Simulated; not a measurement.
Run report: Ag, single-point calculation

- system: Ag (2 atoms in the cell)
- method: DFT PBE, scalar-relativistic, plane waves, PAW, spin-polarised

The structure derives from a Materials Project entry. It belongs to a series of runs on one base structure; here: input drawn at random. Figures and captions count atoms from 1; the log counts them from 0 in places.

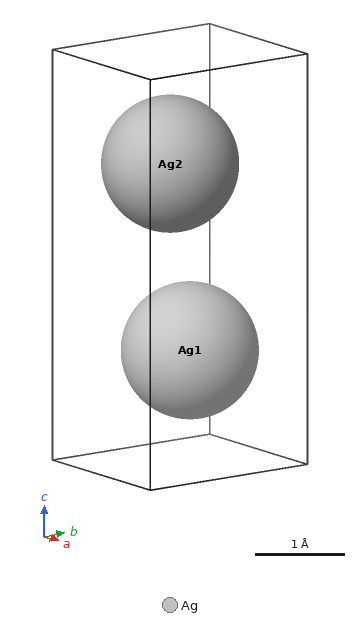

*The input geometry (spheres-only view of the cell of the calculation, seen slightly off an axis; atoms are numbered from 1 in the order of the input).*

## Key numbers

- outcome: converged
- space group (tolerance 0.01 Å): P6₃/mmc (194)
- electrons treated: 38
- free energy: −15181.0532 eV
- Fermi energy: 16.776 eV
- gap on the k-point mesh: none (metallic)
- net moment of the cell: 0.00 μB
- integrated absolute moment: 0.00 μB
- pressure: 3.50 GPa
- largest force (length of the vector): under 0.001 eV/Å
- hardware: 1 thread of an x86-64 CPU, shared host
- wall time: 4.6 s
- peak memory: 0.29 GiB

## Notes

Warnings of the run: some starting moments were not kept.

## The input
```yaml
crystal:
  lattice:
    - [2.9222991408, 0.0, 0.0]
    - [-1.4611495704, 2.5307852934, 0.0]
    - [0.0, 0.0, 4.70166181]
  atoms:
    - { symbol: Ag, position: [0.3333333333, 0.6666666667, 0.25] }
    - { symbol: Ag, position: [0.6666666667, 0.3333333333, 0.75] }
basis:
  ecutwfc: 420
kpoints:
  mp_grid: { grid: [6, 6, 4] }
hamiltonian:
  xc: pbe
scf:
  occupations: { method: gaussian, width: 0.1 }
output:
  forces: true
  stress: true
  eigenvalues: true
magnetization:
  spin_polarized: true
  initial_magnetization: 3.0
```

Command:
```bash
dft run input.yaml --threads 1 --pin off --max-ram 1331MiB --backend cpu --events-out ev --progress --plain --runs-dir out
```

## Log
```
Engine: dft, x86_64-unknown-linux-gnu
Pseudopotentials: kind: paw
Pseudopotential: Ag, paw, valence charge 19, recommended cutoff 420 eV (normal), Ag.paw
Functional definition: PBE
  parameter kappa = 0.804
  parameter beta = 0.06672455060314922
  exchange = pbe_x(kappa = kappa, mu = beta*pi^2/3)
  correlation = pbe_c(beta = beta)
Crystal: 2 atoms, lattice volume = 34.772 Å³
Basis set: ecut = 420 eV, 687 PW (Γ), exchange–correlation on 40×40×64 points (8 copies of the dense FFT grid, shifted against one another)
Bands: 25, of which v1, the nominal top of the filled ones, is band 19 counted from 1 (18 counted from 0)
Symmetry: 24 space group operations
Space group: P63/mmc (ITA 194), of the structure as read, at distance tolerance 3.3e-5 Å
Magnetic group: BNS 194.263 (UNI 1493), of the structure as read, at distance tolerance 3.3e-5 Å
k-points: 21 of 144
Non-local potential: Ag, projectors of the file, l = 0: 3, l = 1: 2, l = 2: 2, l = 3: 1
PAW form: soft (Blöchl's): semilocal exchange-correlation on the pseudo side does not see the compensation charge
PAW one-centre angular grid: Ag, 590 points (default); XC on 64 Gauss nodes
Initial density: superposition of atomic densities (chi_scale 0.1, normalization cell)
Starting moments: Σ|m| = 3 μB on 2 of 2 sites
Initial wavefunctions: pseudopotential atomic-orbital guess
Functional: x = pbe(κ = 0.804, μ = 0.2195149727645171), c = pbe(β = 0.06672455060314922)
SCF iter   1: F=—  HF=-15174.896714 eV  |F-HF|=—  |Δ(HF+E_count)|=         —  Δρ=9.91e-2 (↑9.91e-2 ↓2.50e-2)  dr2=5.48e0  dr2_m=5.05e-1  M=3.000 μB ∫|m|=3.000 μB  β_m=1.00  ethr=3.10e-3  ⟨swp⟩=4.8  Hψ=3934  notcnv=0
preconditioner: auto → Kerker (q_TF=auto, 2.769 Å⁻¹)  [metal: Δε(μ)=0.031 eV  Ē_g=10.757 eV  σ=0.100 eV  W_gap=0.17  n_scr=10 (ndim 8)  ℏωp=29.5 eV  f_vac=0.000  D(μ)=3.71/eV (n_scr^D=42)]
spin=Collinear: Kerker preconditioning applied to the charge; magnetization (m = ρ↑ − ρ↓) channel mixes plain (no charge-response kernel on spin).
SCF iter   2: F=—  HF=-15180.463793 eV  |F-HF|=—  |Δ(HF+E_count)|=         —  Δρ=7.45e-2 (↑7.45e-2 ↓6.43e-2)  dr2=1.72e-1  dr2_m=1.50e0  M=0.160 μB ∫|m|=0.161 μB  β_m=0.30  ethr=3.10e-3  ⟨swp⟩=2.8  Hψ=2071  notcnv=0  defer=46
Mixer restart at iter 2: flushing history
SCF iter   3: F=—  HF=-15180.752603 eV  |F-HF|=—  |Δ(HF+E_count)|=   2.89e-1  Δρ=5.24e-2 (↑5.24e-2 ↓4.61e-2)  dr2=9.20e-2  dr2_m=7.53e-1  M=0.153 μB ∫|m|=0.153 μB  β_m=0.30  ethr=4.53e-4  ⟨swp⟩=1.0  Hψ=1059  notcnv=0  defer=46
SCF iter   4: F=—  HF=-15180.889010 eV  |F-HF|=—  |Δ(HF+E_count)|=   1.36e-1  Δρ=3.63e-2 (↑3.35e-2 ↓3.63e-2)  dr2=5.73e-3  dr2_m=3.85e-1  M=0.127 μB ∫|m|=0.128 μB  β_m=0.30  ethr=2.42e-4  ⟨swp⟩=2.2  Hψ=1461  notcnv=0  defer=46
SCF iter   5: F=—  HF=-15180.967633 eV  |F-HF|=—  |Δ(HF+E_count)|=   7.86e-2  Δρ=2.54e-2 (↑2.52e-2 ↓2.54e-2)  dr2=4.70e-4  dr2_m=2.03e-1  M=0.080 μB ∫|m|=0.080 μB  β_m=0.30  ethr=1.51e-5  ⟨swp⟩=2.3  Hψ=1820  notcnv=0  defer=46
Mixer restart at iter 5: flushing history
spin-set hold released at iteration 5 (site moments contracting): the magnetisation degrees of freedom join the quasi-Newton model from the next iteration; the mixer history was flushed
SCF iter   6: F=—  HF=-15181.008605 eV  |F-HF|=—  |Δ(HF+E_count)|=   4.10e-2  Δρ=1.85e-2 (↑1.82e-2 ↓1.85e-2)  dr2=3.04e-4  dr2_m=1.07e-1  M=0.047 μB ∫|m|=0.048 μB  β_m=0.65  ethr=1.24e-6  ⟨swp⟩=2.4  Hψ=1497  notcnv=0  defer=46
SCF iter   7: F=—  HF=-15181.053217 eV  |F-HF|=—  |Δ(HF+E_count)|=   4.46e-2  Δρ=6.94e-4 (↑3.81e-4 ↓6.94e-4)  dr2=9.03e-5  dr2_m=7.89e-5  M=-0.002 μB ∫|m|=0.002 μB  β_m=0.62  ethr=8.01e-7  ⟨swp⟩=2.0  Hψ=1798  notcnv=0  defer=46
SCF iter   8: F=—  HF=-15181.053240 eV  |F-HF|=—  |Δ(HF+E_count)|=   2.34e-5  Δρ=1.49e-4 (↑8.82e-5 ↓1.49e-4)  dr2=1.24e-5  dr2_m=1.57e-6  M=-0.000 μB ∫|m|=0.001 μB  β_m=0.72  ethr=2.38e-7  ⟨swp⟩=2.3  Hψ=1576  notcnv=0  defer=46
SCF iter   9: F=—  HF=-15181.053245 eV  |F-HF|=—  |Δ(HF+E_count)|=   5.49e-6  Δρ=6.05e-5 (↑4.65e-5 ↓6.05e-5)  dr2=3.72e-6  dr2_m=1.11e-7  M=0.000 μB ∫|m|=0.000 μB  β_m=0.86  ethr=3.26e-8  ⟨swp⟩=1.5  Hψ=1120  notcnv=0  defer=46
SCF iter  10: F=—  HF=-15181.053247 eV  |F-HF|=—  |Δ(HF+E_count)|=   1.26e-6  Δρ=1.44e-5 (↑1.44e-5 ↓9.95e-6)  dr2=1.56e-7  dr2_m=7.33e-9  M=0.000 μB ∫|m|=0.000 μB  β_m=0.93  ethr=9.80e-9  ⟨swp⟩=2.2  Hψ=1420  notcnv=0  defer=46
SCF iter  11: F=—  HF=-15181.053247 eV  |F-HF|=—  |Δ(HF+E_count)|=   3.44e-8  Δρ=3.22e-6 (↑2.30e-6 ↓3.22e-6)  dr2=6.22e-9  dr2_m=7.91e-10  M=-0.000 μB ∫|m|=0.000 μB  β_m=0.97  ethr=2.63e-10  ⟨swp⟩=6.5  Hψ=3638  notcnv=0
SCF iter  12: F=—  HF=-15181.053247 eV  |F-HF|=—  |Δ(HF+E_count)|=   1.06e-9  Δρ=6.62e-7 (↑6.62e-7 ↓6.34e-7)  dr2=2.59e-10  dr2_m=7.21e-11  M=0.000 μB ∫|m|=0.000 μB  β_m=0.98  ethr=1.64e-11  ⟨swp⟩=2.6  Hψ=2152  notcnv=0
SCF iter  13: F=-15181.053247 eV  HF=-15181.053247 eV  |F-HF|=3.64e-12  |Δ(HF+E_count)|=  5.09e-11  Δρ=1.43e-7 (↑1.28e-7 ↓1.43e-7)  dr2=1.96e-11  dr2_m=1.86e-13  M=0.000 μB ∫|m|=0.000 μB  ethr=1.00e-12  ⟨swp⟩=2.0  Hψ=2013  notcnv=0
SCF 1 converged in 13 iterations: F = -15181.053247 eV  dr2 = 1.96e-11
  greatest PAW one-centre occupation: 1.000 electrons in one spin orbital (limit 2), on the Ag atom at site 1 (counted from 0), in its partial waves of l = 0
```

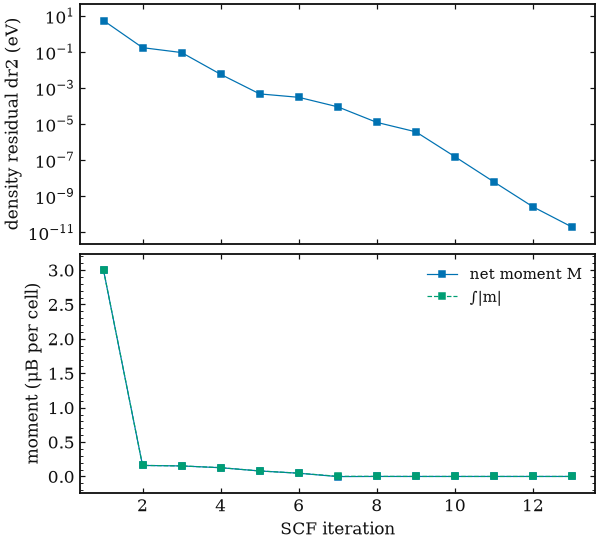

*Convergence of the self-consistent field: density residual dr2 and magnetic moment against the SCF iteration.*

The residual falls at every step. The net moment goes from 3.0 to 0.0 μB per cell, and ∫|m| falls to zero.

```
WARN: the starting moments were not kept: the SCF closed with an absolute magnetisation of 3.3e-7 μB, where they sum to 3 μB in size (2 sites). That is at most 0.1 of that sum. Measured as dr2_m measures the in/out step, that magnetisation stands 1.1e-14 eV from none, at or under the dr2_threshold of 1.0e-7 eV: it is no larger than a step whose dr2_m would equal this threshold. The system may hold no moment; this SCF shows only that its start led to no more than that. To try another start: raise the starting moments (crystal.atoms[].spin, magnetization.per_species, magnetization.initial_magnetization, or on a non-collinear deck that types none of these the spinor_matrix: blocks that start its atoms; where the total moment is fixed, keep their sum and leave initial_magnetization as it is; typed ones take the place of any that the run laid by itself, positive ones on a crystal's lanthanoids without a Hubbard term where scf.initial_density.shell_occupations: [] is typed) or, if the notice of its spin-set hold's release reads "site moments contracting" or "site moments show no strong build", lengthen the hold (scf.mixing.spin_hold: { on: { confirm: 4 } }). Each may lead to a state that holds a moment. A second SCF, from the converged charge density, with the starting moments and any scf.initial_density.shell_occupations laid on it anew, would have followed, and was not run: the deck does not ask for one (magnetization.retry_lost_moments is false, the default). To let it run, set magnetization.retry_lost_moments: true and run the deck again, where that key's refused combinations let it; where memory then withholds it, that run's warning says so.
SCF converged after 13 iterations
Magnetization: 0.0000 μB (19.0000 up, 19.0000 down)
Absolute magnetization: 0.0000 μB (∫|ρ↑−ρ↓|, with the PAW one-centre terms)
Spin contamination: 0.0000 ħ² per cell (⟨S²⟩ above its minimum at these occupations)
Per-site moments (μB) at R_I (Å): [(1.5184897382929483e-9, 1.1936168241370142), (1.518489454941579e-9, 1.1936168241370142)]
Free energy (F): -15181.053247 eV
Harris-Foulkes:  -15181.053247 eV  (|F-HF|=3.64e-12)
Internal energy: -15181.049585 eV  (E = F + TS)
E sigma→0 (E₀):  -15181.051416 eV
Entropy (-TS):   -0.003662 eV (-1.831 meV/atom)
Fermi energy:    16.775802 eV
--- Per-component energies (eV) ---
  E_band       = -481.656103
  E_kinetic    = 1055.014949
  E_local      = -4450.380345  (includes V_loc(G=0)·N_el)
  E_nonlocal   = 160.045191
  E_hartree    = 2023.431435
  E_xc         = -369.909429
  E_vxc        = -470.034252  (∫ρ·V_xc dr)
  E_paw        = -7804.100768  (= ΣΔE_a)
  E_vpaw       = -823.164858  (= ΣTr[D̂ρ^β])
  E_aug_tail   = 0.000657  (compensation charges beyond the density's cutoff)
  E_ewald      = -5795.151275
  E_smearing   = -0.003662  (= −TS)
  E_closure    = 0.000000  (closes the sum)
  Σ components = -15181.053247   (vs F -15181.053247, Δ=0.00e0)
--- Forces (eV/Å), atoms counted from 1 ---
  atom   1  Ag     0.00000000     0.00000000     0.00000000
  atom   2  Ag    -0.00000000    -0.00000000     0.00000000
  max |Σ_I F_I| component: 2.31e-18 eV/Å
--- Stress (GPa, compression-positive) ---
        3.778821      -0.000000       0.000000
       -0.000000       3.778821      -0.000000
        0.000000      -0.000000       2.931717
  P = ⅓ Tr σ = 3.4965 GPa (34.965 kbar)
--- Band table (eV; the first three rows and the last of 42) ---
  k-point 0 ↑: bands = ["-74.9560", "-74.9392", "-38.5222", "-38.3765", "-38.3765", "-38.3633", "-38.3512", "-38.3512", "9.2890", "10.6767", "12.2794", "12.3189", "12.3189", "12.5641", "12.5641", "12.8315", "12.8315", "13.8717", "13.8717", "16.6802", "20.6306", "32.3137", "34.5295", "34.5559", "34.6966"]
  k-point 1 ↑: bands = ["-74.9535", "-74.9416", "-38.4991", "-38.3868", "-38.3728", "-38.3728", "-38.3549", "-38.3549", "9.7676", "10.7718", "12.1917", "12.2191", "12.2191", "12.4379", "12.4379", "13.1269", "13.1269", "13.8199", "13.8199", "14.5870", "23.5480", "31.7958", "33.4347", "33.6543", "34.8119"]
  k-point 2 ↑: bands = ["-74.9476", "-74.9476", "-38.4431", "-38.4431", "-38.3639", "-38.3639", "-38.3639", "-38.3639", "10.7016", "10.7016", "12.2446", "12.2446", "12.2446", "12.2446", "12.4988", "12.4988", "13.5657", "13.5657", "13.5657", "13.5657", "28.2411", "28.2411", "32.6670", "32.6670", "35.4537"]
  k-point 20 ↓: bands = ["-74.9367", "-74.9367", "-38.4805", "-38.4805", "-38.4404", "-38.4404", "-38.3887", "-38.3887", "11.4242", "11.4242", "11.8443", "11.8443", "12.3988", "12.3988", "12.9456", "12.9456", "13.9044", "13.9044", "20.9035", "20.9035", "22.4257", "22.4257", "22.6442", "22.6442", "33.5246"]
```

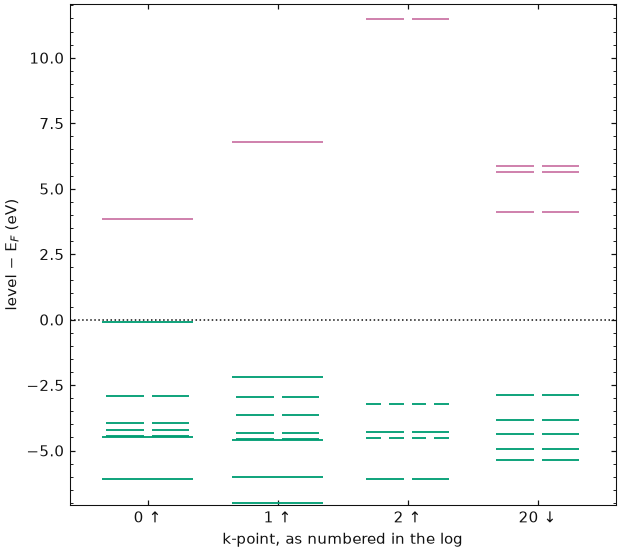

*Kohn–Sham levels near the Fermi level (dotted) at the few k-points that the log prints; levels within 0.02 eV of each other stand side by side.*

The system is metallic on the full mesh.
